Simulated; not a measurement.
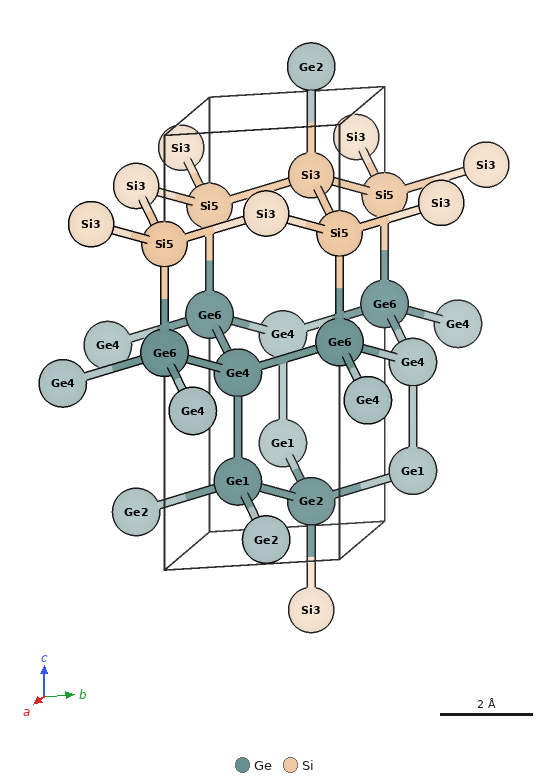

Figure 1. The input geometry (ball-and-stick view of the cell of the calculation, seen slightly off an axis; neighbours outside the cell are drawn fainter; atoms are numbered from 1 in the order of the input). Near neighbours in the crystal (not all of them lie inside the picture): Ge has 4 Ge at 2.42 Å; Ge has 3 Ge at 2.42 Å and 1 Si at 2.42 Å; Si has 1 Ge at 2.42 Å and 3 Si at 2.42 Å.

# Ge2Si: geometry relaxation (part 1 of 2)

- system: Ge2Si (6 atoms in the cell)
- method: DFT PBEsol, scalar-relativistic, plane waves, PAW, no spin polarisation

The structure derives from an entry of the Crystallography Open Database. It belongs to a series of runs on one base structure; here: superlattice of 4 and 2 planes along [1 1 1]. Figures and captions count atoms from 1; the log counts them from 0 in places.

Input file
```yaml
crystal:
  lattice:
    - [3.9563480622, 0.0, 0.0]
    - [-1.9781740311, 3.4262979281, 0.0]
    - [0.0, 0.0, 9.6910339974]
  atoms:
    - { symbol: Ge, position: [0.6666666667, 0.3333333333, 0.1666666667] }
    - { symbol: Ge, position: [0.3333333333, 0.6666666667, 0.0833333333] }
    - { symbol: Si, position: [0.3333333333, 0.6666666667, 0.8333333333] }
    - { symbol: Ge, position: [0.6666666667, 0.3333333333, 0.4166666667] }
    - { symbol: Si, position: [0.0, 0.0, 0.75] }
    - { symbol: Ge, position: [0.0, 0.0, 0.5] }
basis:
  ecutwfc: 420
kpoints:
  mp_grid: { grid: [12, 12, 4] }
hamiltonian:
  xc: pbesol
scf:
  occupations: { method: gaussian, width: 0.1 }
output:
  forces: true
  stress: true
  eigenvalues: true
  populations: true
relax:
  adjacent_minimum: "off"
  f_tol: 0.01
  max_steps: 45
  cell: { stress_tol: 0.05 }
```

Machine: 2 threads of Arm Neoverse V1, 24 GiB of memory available, shared host.

Run as:
```bash
dft run input.yaml --threads 2 --pin off --max-ram 5120MiB --backend cpu --events-out ev --progress --plain --runs-dir out
```

Output
```
Engine: dft, aarch64-unknown-linux-gnu
Pseudopotentials: kind: paw
Pseudopotential: Ge, paw, valence charge 14, recommended cutoff 420 eV (normal), Ge.paw
Pseudopotential: Si, paw, valence charge 4, recommended cutoff 420 eV (normal), Si.paw
Functional definition: PBEsol
  exchange = pbesol_x
  correlation = pbesol_c
Crystal: 6 atoms, lattice volume = 131.368 Å³
Basis set: ecut = 420 eV, 2577 PW (Γ), exchange–correlation on 54×54×144 points (8 copies of the dense FFT grid, shifted against one another)
Bands: 39, of which v1, the nominal top of the filled ones, is band 32 counted from 1 (31 counted from 0)
Symmetry: 12 space group operations
Space group: P-3m1 (ITA 164), of the structure as read, at distance tolerance 5.1e-5 Å
k-points: 69 of 576
Non-local potential: Ge, projectors of the file, l = 0: 2, l = 1: 2, l = 2: 3, l = 3: 1
Non-local potential: Si, projectors of the file, l = 0: 2, l = 1: 2, l = 2: 2
PAW form: soft (Blöchl's): semilocal exchange-correlation on the pseudo side does not see the compensation charge
PAW frozen core: Ge, regenerated for the run's functional, and the local potential with it (the file was generated under x = pbe(κ = 0.804, μ = 0.2195149727645171), c = pbe(β = 0.06672455060314922))
PAW frozen core: Si, regenerated for the run's functional, and the local potential with it (the file was generated under x = pbe(κ = 0.804, μ = 0.2195149727645171), c = pbe(β = 0.06672455060314922))
PAW one-centre angular grid: Ge, 590 points (default); XC on 64 Gauss nodes
PAW one-centre angular grid: Si, 110 points (default); XC on 64 Gauss nodes
Initial density: superposition of atomic densities (neutral atoms: chi_scale 0, normalization atom), corrected by the library's trained network
Initial wavefunctions: pseudopotential atomic-orbital guess
Functional: x = pbesol(κ = 0.804, μ = 0.12345679012345678), c = pbesol(β = 0.046)
SCF iter   1: F=—  HF=-18256.863119 eV  |F-HF|=—  |Δ(HF+E_count)|=         —  Δρ=2.86e-3  dr2=2.50e-2  ethr=1.77e-3  ⟨swp⟩=6.4  Hψ=10934  notcnv=0
preconditioner: auto → Resta (q_TF=auto, 2.420 Å⁻¹)  ε∞=2.6  [insulator: Δε(μ)=0.426 eV  Ē_g=20.227 eV  σ=0.100 eV  W_gap=1.00  n_scr=36 (ndim 8)  ℏωp=25.9 eV  f_vac=0.023  D(μ)=0.00/eV (n_scr^D=0)  ε∞_Penn≈2.6]
SCF iter   2: F=—  HF=-18256.856746 eV  |F-HF|=—  |Δ(HF+E_count)|=   6.37e-3  Δρ=1.64e-3  dr2=4.76e-3  ethr=3.90e-5  ⟨swp⟩=1.5  Hψ=3344  notcnv=0  defer=1
SCF iter   3: F=—  HF=-18256.856237 eV  |F-HF|=—  |Δ(HF+E_count)|=   5.09e-4  Δρ=7.48e-4  dr2=1.14e-3  ethr=7.44e-6  ⟨swp⟩=3.0  Hψ=4772  notcnv=0  defer=1
SCF iter   4: F=—  HF=-18256.856272 eV  |F-HF|=—  |Δ(HF+E_count)|=   3.55e-5  Δρ=2.03e-4  dr2=7.02e-5  ethr=1.78e-6  ⟨swp⟩=2.1  Hψ=4688  notcnv=0  defer=1
SCF iter   5: F=—  HF=-18256.856204 eV  |F-HF|=—  |Δ(HF+E_count)|=   6.84e-5  Δρ=8.25e-5  dr2=6.72e-6  ethr=1.10e-7  ⟨swp⟩=2.0  Hψ=4770  notcnv=0  defer=1
SCF iter   6: F=—  HF=-18256.856213 eV  |F-HF|=—  |Δ(HF+E_count)|=   8.87e-6  Δρ=2.04e-5  dr2=4.39e-7  ethr=1.05e-8  ⟨swp⟩=2.0  Hψ=4773  notcnv=0  defer=1
SCF iter   7: F=-18256.856213 eV  HF=-18256.856213 eV  |F-HF|=7.45e-8  |Δ(HF+E_count)|=   1.31e-7  Δρ=6.61e-6  dr2=3.85e-8  ethr=1.56e-10  ⟨swp⟩=8.9  Hψ=12482  notcnv=0
SCF 1 converged in 7 iterations: F = -18256.856213 eV  dr2 = 3.85e-8
  greatest PAW one-centre occupation: 0.998 electrons in one spin orbital (limit 2), on the Ge atom at site 3 (counted from 0), in its partial waves of l = 2
relax step   1: F+E_penalty+E_count = -18256.85621282 eV  Δ(F+E_penalty+E_count) = +0.000e0 eV  max|allowed force component| = 4.037e-1 eV/Å  Δτ_max = 0.0000 Å  P = -0.234 GPa  Ω = 131.368 Å³  (7 SCF iters, dr2 threshold 1.00e-7 eV, accepted)
Crystal: 6 atoms, lattice volume = 131.025 Å³
Initial density: handed on by an earlier stage of this run
Initial wavefunctions: those handed on with the density
iter 1 solved again at ethr=3.57e-5 eV; its pass at ethr=3.10e-3 eV (dr2=2.28e-2 eV) is discarded
SCF iter   1: F=—  HF=-18256.893327 eV  |F-HF|=—  |Δ(HF+E_count)|=         —  Δρ=4.34e-3  dr2=2.28e-2  ethr=3.57e-5  ⟨swp⟩=2.0  Hψ=11429  notcnv=0
preconditioner: auto → Resta (q_TF=auto, 2.421 Å⁻¹)  ε∞=2.6  [insulator: Δε(μ)=0.344 eV  Ē_g=20.209 eV  σ=0.100 eV  W_gap=0.98  n_scr=36 (ndim 8)  ℏωp=26.0 eV  f_vac=0.013  D(μ)=0.01/eV (n_scr^D=0)  ε∞_Penn≈2.6]
SCF iter   2: F=—  HF=-18256.888282 eV  |F-HF|=—  |Δ(HF+E_count)|=   5.04e-3  Δρ=2.45e-3  dr2=6.41e-3  ethr=3.56e-5  ⟨swp⟩=1.7  Hψ=2773  notcnv=0
SCF iter   3: F=—  HF=-18256.886761 eV  |F-HF|=—  |Δ(HF+E_count)|=   1.52e-3  Δρ=3.07e-4  dr2=5.74e-4  ethr=1.00e-5  ⟨swp⟩=2.0  Hψ=3394  notcnv=0
SCF iter   4: F=—  HF=-18256.886601 eV  |F-HF|=—  |Δ(HF+E_count)|=   1.60e-4  Δρ=1.34e-4  dr2=4.29e-5  ethr=8.97e-7  ⟨swp⟩=2.0  Hψ=4575  notcnv=0
SCF iter   5: F=—  HF=-18256.886601 eV  |F-HF|=—  |Δ(HF+E_count)|=   7.90e-7  Δρ=4.07e-5  dr2=2.77e-6  ethr=6.70e-8  ⟨swp⟩=2.9  Hψ=4719  notcnv=0
SCF iter   6: F=—  HF=-18256.886602 eV  |F-HF|=—  |Δ(HF+E_count)|=   9.10e-7  Δρ=1.86e-5  dr2=6.78e-7  ethr=9.37e-10  ⟨swp⟩=6.5  Hψ=12145  notcnv=0
SCF iter   7: F=-18256.886602 eV  HF=-18256.886602 eV  |F-HF|=2.58e-8  |Δ(HF+E_count)|=   1.79e-7  Δρ=4.94e-6  dr2=2.64e-8  ethr=9.37e-10  ⟨swp⟩=5.0  Hψ=9490  notcnv=0
SCF 2 converged in 7 iterations: F = -18256.886602 eV  dr2 = 2.64e-8
relax step   2: F+E_penalty+E_count = -18256.88660213 eV  Δ(F+E_penalty+E_count) = -3.039e-2 eV  max|allowed force component| = 1.703e-1 eV/Å  Δτ_max = 0.0681 Å  P = -0.128 GPa  Ω = 131.025 Å³  energy of the carried Pulay correction = +5.191e-5 eV  (7 SCF iters, dr2 threshold 6.00e-7 eV, accepted)
Crystal: 6 atoms, lattice volume = 130.936 Å³
iter 1 solved again at ethr=2.22e-6 eV; its pass at ethr=3.10e-3 eV (dr2=1.42e-3 eV) is discarded
SCF iter   1: F=—  HF=-18256.891465 eV  |F-HF|=—  |Δ(HF+E_count)|=         —  Δρ=1.04e-3  dr2=1.49e-3  ethr=2.22e-6  ⟨swp⟩=2.0  Hψ=11014  notcnv=0
preconditioner: auto → Resta (q_TF=auto, 2.421 Å⁻¹)  ε∞=2.7  [insulator: Δε(μ)=0.339 eV  Ē_g=20.184 eV  σ=0.100 eV  W_gap=0.98  n_scr=36 (ndim 8)  ℏωp=26.0 eV  f_vac=0.013  D(μ)=0.01/eV (n_scr^D=0)  ε∞_Penn≈2.7]
SCF iter   2: F=—  HF=-18256.891141 eV  |F-HF|=—  |Δ(HF+E_count)|=   3.24e-4  Δρ=6.03e-4  dr2=4.05e-4  ethr=2.22e-6  ⟨swp⟩=1.9  Hψ=2889  notcnv=0
SCF iter   3: F=—  HF=-18256.890999 eV  |F-HF|=—  |Δ(HF+E_count)|=   1.42e-4  Δρ=9.17e-5  dr2=9.73e-5  ethr=6.33e-7  ⟨swp⟩=2.0  Hψ=3357  notcnv=0
SCF iter   4: F=—  HF=-18256.890983 eV  |F-HF|=—  |Δ(HF+E_count)|=   1.63e-5  Δρ=3.60e-5  dr2=2.51e-6  ethr=1.52e-7  ⟨swp⟩=2.0  Hψ=2994  notcnv=0
SCF iter   5: F=-18256.890983 eV  HF=-18256.890983 eV  |F-HF|=1.33e-7  |Δ(HF+E_count)|=   2.24e-7  Δρ=1.19e-5  dr2=1.87e-7  ethr=9.37e-10  ⟨swp⟩=6.1  Hψ=12137  notcnv=0
SCF 3 converged in 5 iterations: F = -18256.890983 eV  dr2 = 1.87e-7
relax step   3: F+E_penalty+E_count = -18256.89098324 eV  Δ(F+E_penalty+E_count) = -4.381e-3 eV  max|allowed force component| = 1.547e-2 eV/Å  Δτ_max = 0.0157 Å  P = -0.058 GPa  Ω = 130.936 Å³  energy of the carried Pulay correction = +6.532e-5 eV  (5 SCF iters, dr2 threshold 6.00e-7 eV, accepted)
Crystal: 6 atoms, lattice volume = 130.868 Å³
iter 1 solved again at ethr=1.38e-8 eV; its pass at ethr=3.10e-3 eV (dr2=8.82e-6 eV) is discarded
SCF iter   1: F=—  HF=-18256.891082 eV  |F-HF|=—  |Δ(HF+E_count)|=         —  Δρ=4.67e-5  dr2=8.95e-6  ethr=1.38e-8  ⟨swp⟩=2.1  Hψ=12156  notcnv=0
preconditioner: auto → Resta (q_TF=auto, 2.422 Å⁻¹)  ε∞=2.7  [insulator: Δε(μ)=0.357 eV  Ē_g=20.196 eV  σ=0.100 eV  W_gap=0.99  n_scr=36 (ndim 8)  ℏωp=26.0 eV  f_vac=0.013  D(μ)=0.01/eV (n_scr^D=0)  ε∞_Penn≈2.7]
SCF iter   2: F=—  HF=-18256.891028 eV  |F-HF|=—  |Δ(HF+E_count)|=   5.40e-5  Δρ=2.85e-5  dr2=1.57e-6  ethr=1.38e-8  ⟨swp⟩=2.0  Hψ=2980  notcnv=0
SCF iter   3: F=—  HF=-18256.891028 eV  |F-HF|=—  |Δ(HF+E_count)|=   1.79e-7  Δρ=1.51e-5  dr2=4.32e-7  ethr=2.45e-9  ⟨swp⟩=2.2  Hψ=3513  notcnv=0
SCF iter   4: F=—  HF=-18256.891028 eV  |F-HF|=—  |Δ(HF+E_count)|=   1.67e-8  Δρ=3.07e-6  dr2=1.11e-8  ethr=2.34e-11  ⟨swp⟩=3.0  Hψ=11066  notcnv=0
SCF iter   5: F=-18256.891028 eV  HF=-18256.891028 eV  |F-HF|=1.42e-9  |Δ(HF+E_count)|=   4.86e-9  Δρ=1.23e-6  dr2=2.08e-9  ethr=1.73e-11  ⟨swp⟩=4.0  Hψ=8243  notcnv=0
SCF 4 converged in 5 iterations: F = -18256.891028 eV  dr2 = 2.08e-9
relax step   4: F+E_penalty+E_count = -18256.89102757 eV  Δ(F+E_penalty+E_count) = -4.433e-5 eV  max|allowed force component| = 3.506e-3 eV/Å  Δτ_max = 0.0009 Å  P = -0.017 GPa  Ω = 130.868 Å³  energy of the carried Pulay correction = +7.566e-5 eV  (5 SCF iters, dr2 threshold 1.50e-8 eV, accepted)
Initial wavefunctions: pseudopotential atomic-orbital guess (no wavefunctions were taken with the density)
iter 1 solved again at ethr=3.57e-7 eV; its pass at ethr=3.10e-3 eV (dr2=2.29e-4 eV) is discarded
SCF iter   1: F=—  HF=-18256.891005 eV  |F-HF|=—  |Δ(HF+E_count)|=         —  Δρ=3.50e-6  dr2=8.49e-9  ethr=3.57e-7  ⟨swp⟩=2.5  Hψ=16620  notcnv=0
eigensolver tolerance schedule: the retry pair's looser diagonalisation over-reported the residual by 26928.17 of it (diagonalisation noise at an unbounded share of the residual, at the tolerance the schedule requests for it); recorded, not acted on — ethr = c·dr2/N_el stays at c = 1.0e-1
preconditioner: auto → Resta (q_TF=auto, 2.422 Å⁻¹)  ε∞=2.7  [insulator: Δε(μ)=0.357 eV  Ē_g=20.197 eV  σ=0.100 eV  W_gap=0.99  n_scr=36 (ndim 8)  ℏωp=26.0 eV  f_vac=0.013  D(μ)=0.01/eV (n_scr^D=0)  ε∞_Penn≈2.7]
SCF iter   2: F=—  HF=-18256.890956 eV  |F-HF|=—  |Δ(HF+E_count)|=   4.95e-5  Δρ=1.47e-6  dr2=2.03e-9  ethr=1.33e-11  ⟨swp⟩=3.1  Hψ=6614  notcnv=0
SCF iter   3: F=—  HF=-18256.890956 eV  |F-HF|=—  |Δ(HF+E_count)|=  9.57e-10  Δρ=9.07e-7  dr2=6.96e-10  ethr=3.17e-12  ⟨swp⟩=2.0  Hψ=4898  notcnv=0
SCF iter   4: F=—  HF=-18256.890956 eV  |F-HF|=—  |Δ(HF+E_count)|=  2.29e-10  Δρ=2.54e-7  dr2=7.01e-11  ethr=1.09e-12  ⟨swp⟩=2.0  Hψ=4899  notcnv=0
SCF iter   5: F=-18256.890956 eV  HF=-18256.890956 eV  |F-HF|=3.64e-12  |Δ(HF+E_count)|=  6.55e-11  Δρ=9.22e-8  dr2=1.31e-11  ethr=1.00e-12  ⟨swp⟩=4.9  Hψ=9188  notcnv=0
SCF 5 converged in 5 iterations: F = -18256.890956 eV  dr2 = 1.31e-11
relax step   5: F+E_penalty+E_count = -18256.89095597 eV  Δ(F+E_penalty+E_count) = +7.160e-5 eV  max|allowed force component| = 3.504e-3 eV/Å  Δτ_max = 0.0000 Å  P = -0.017 GPa  Ω = 130.868 Å³  stress off target by 2.15e-2 GPa  SCF on the basis re-selected at this cell (its energy is not comparable with the rows above)  (5 SCF iters)
```

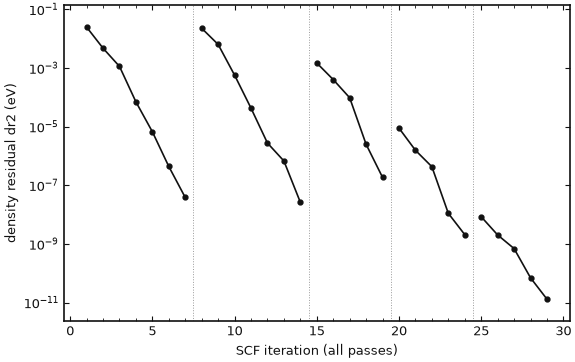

Figure 2. Convergence of the self-consistent field: density residual dr2 against the SCF iteration. The dotted lines part the SCF passes of the relaxation: geometry steps, rejected trials and re-solves on a re-selected basis. The 5 passes take 5 to 7 iterations each, 29 in all.

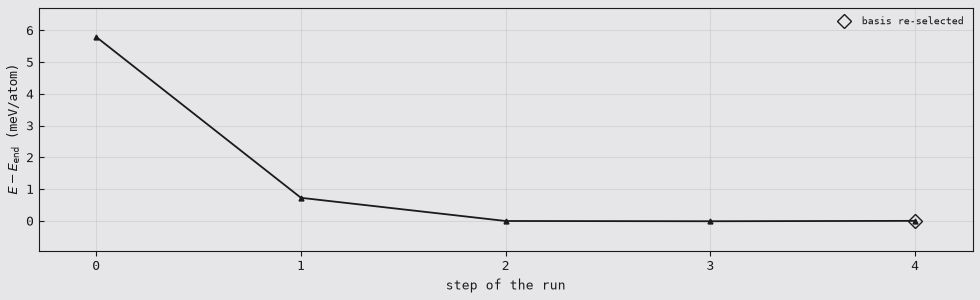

Figure 3. Progress of the relaxation, step by step (the first geometry is step 0 here and step 1 in the log).

Run time: the PBEsol cell relaxation behind this (6 atoms in its input) needed 58 s on 2 threads of Arm Neoverse V1. The machine was shared, and the program was a development build.
